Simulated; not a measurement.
# Which axis? Three views of Ti₈C₅

Ti₈C₅ (space group R3̄m, No. 166); a = 6.075 Å and c = 14.731 Å. The picture shows the structure after relaxing cell and atoms with PBEsol.

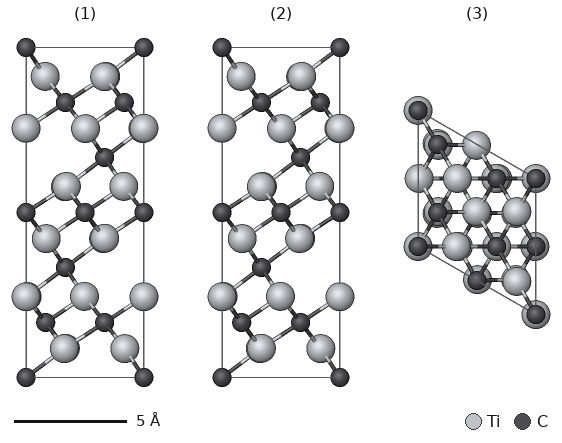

## Read from the plot

1. Which panel looks down c?

## Answers

1. Panel (3). Down c the outline of a hexagonal cell is a rhombus with angles of 60° and 120°, 6.07 Å on a side. The other two show rectangles of 5.26 by 14.73 Å, since a and b make an angle of 120° and so one of them is seen foreshortened.

Atoms that lie behind one another merge in such a view: the 57 balls drawn show at 30 places down a, 30 places down b and 27 places down c.

The structure is taken as given: this run doesn't tell whether it is the form that the compound takes at room conditions.

Cost of the run (cell relaxation, PBEsol, Ti8C5, 13 atoms, k-mesh 8×8×8, cutoff 420 eV): 4.6 min of wall time on 1 thread of Arm Neoverse V2, shared host.
